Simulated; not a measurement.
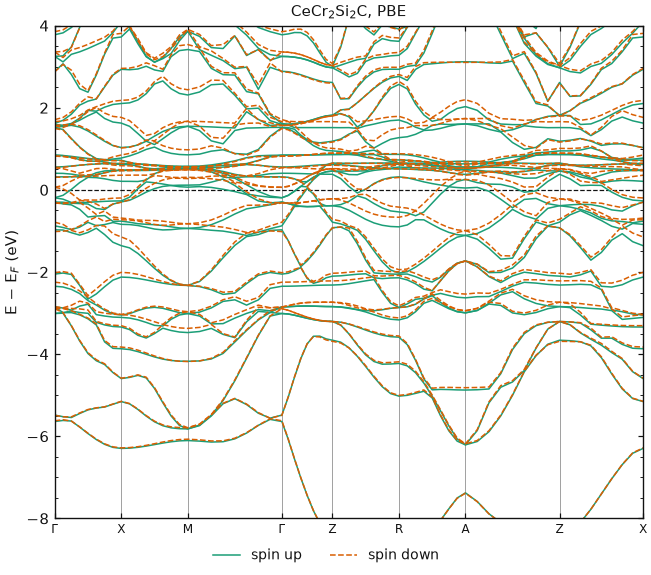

Band structure of CeCr₂Si₂C, space group P4/mmm (No. 123), 6 atoms in the cell. Computed with an electronic-structure code: DFT, PBE, all-electron PAW with datasets made for the crystal, scalar-relativistic, spin-polarised, 9×9×7 k mesh, Fermi-Dirac smearing of 0.05 eV. Energies are counted from the Fermi level. The path runs straight from each named point to the next.

A metal: 3 spin-up and 2 spin-down bands cross the Fermi level along this path. Bands cross the Fermi level on every line of the path. At Z the nearest levels lie 0.22 eV below and 0.38 eV above the Fermi level. 3 bands within 1.5 eV of the Fermi level are narrower than 0.3 eV along the path; they lie between 0.3 and 0.7 eV and signal localised states.

The run may have settled in a state above the lowest, so this need not be the ground state. Some starting moments didn't survive the run.

The run behind this (6 atoms in its input) needed 7.2 min of wall time on 2 threads (processor not recorded). The program was a development build.
